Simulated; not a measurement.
The calculation's input:

```
crystal:
  lattice:
    - [2.9592997332, 1.7085524976, 3.8924104259]
    - [-2.9592997332, 1.7085524976, 3.8924104259]
    - [0.0, -3.4171049952, 3.8924104259]
  atoms:
    - { symbol: Ti, position: [0.0, 0.5, 0.0] }
    - { symbol: Ti, position: [0.5, 0.0, 0.0] }
    - { symbol: Ti, position: [0.0, 0.0, 0.5] }
    - { symbol: C, position: [0.7438502342, 0.7438502342, 0.7438502342] }
    - { symbol: C, position: [0.2561497658, 0.2561497658, 0.2561497658] }
    - { symbol: Cl, position: [0.0, 0.0, 0.0] }
basis:
  ecutwfc: 420
kpoints:
  mp_grid: { grid: [12, 12, 12] }
hamiltonian:
  xc: pbe
scf:
  occupations: { method: gaussian, width: 0.1 }
output:
  forces: true
  stress: true
  eigenvalues: true
  write_density: true
  write_potential: true
  elf: true
  volumetric_format: npy
relax:
  adjacent_minimum: "off"
  f_tol: 0.01
  max_steps: 80
  cell: { stress_tol: 0.05 }
```

Launched as:

```sh
dft run input.yaml --threads 1 --pin off --max-ram 2560MiB --backend cpu --events-out ev --progress --plain --runs-dir out
```

Below, planes, directions and counts refer to the conventional cell (a = 5.93 Å, b = 5.93 Å, c = 11.76 Å, α = 90.00°, β = 90.00°, γ = 120.00°).

The fields are those of the run's last geometry, not of the input's.

Space group R-3m; a structure generated by program, which may or may not match a known phase; computed without spin polarisation.

Level of theory: DFT PBE, scalar-relativistic, plane waves, PAW.

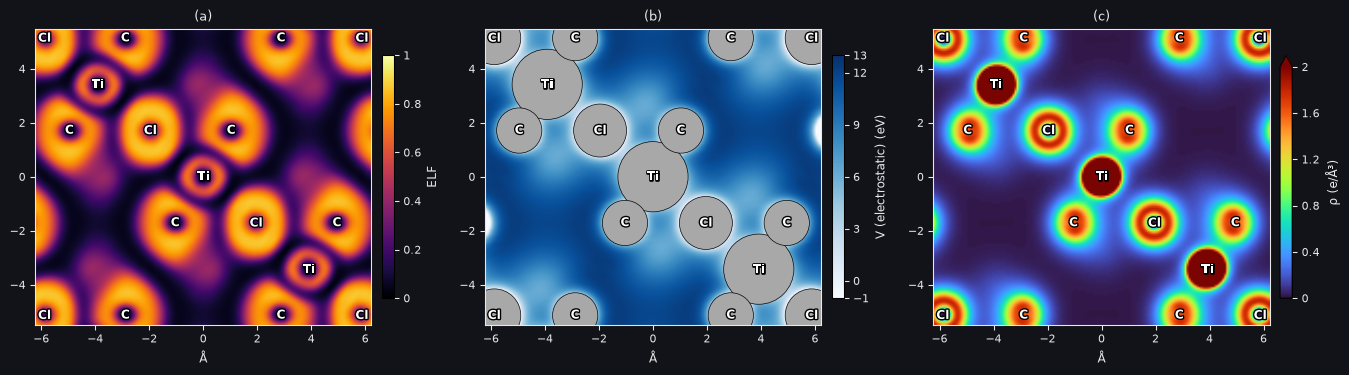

Ti₃C₂Cl. (a) ELF; (b) electrostatic potential (local pseudopotential plus Hartree) felt by an electron; (c) valence electron density on the (110) plane of the conventional cell. Grey discs cover the atomic cores in the potential map.

Core electrons are frozen (PAW), and the valence fields are smoothed inside the atomic spheres.

### Describe what can be read from this map.

- The section cuts through Ti, C and Cl sites.
- Ti–C (2.00 Å): ρ at the midpoint is about 0.7 e/Å³; the ELF peaks at about 0.75 in the valence shell of C, 0.6 Å from its nucleus, and is about 0.25 at the midpoint.
- Ti–Cl (2.60 Å): ρ at the midpoint is about 0.25 e/Å³, with its minimum of 0.22 e/Å³ about 1.2 Å from Ti; the ELF peaks at about 0.85 in the valence shell of Cl, 0.7 Å from its nucleus, and is about 0.25 at the midpoint: no localised pair shows between them.
- Between the atoms the lowest density in this plane is 0.01 e/Å³.
- The features right at Ti lie inside the PAW spheres, where the map follows smoothed inner orbitals and isn't to be read closely.
- Outside the cores the potential energy rises away from the atoms and is highest about 1.7 Å from the nearest atoms; its zero is arbitrary.

Cost: the PBE cell relaxation behind this (6 atoms in its input) needed 62 s of wall time on one thread of AMD EPYC 9R45 (Zen 5), with a peak memory of 0.83 GiB. The host was shared, and the program was a development build.
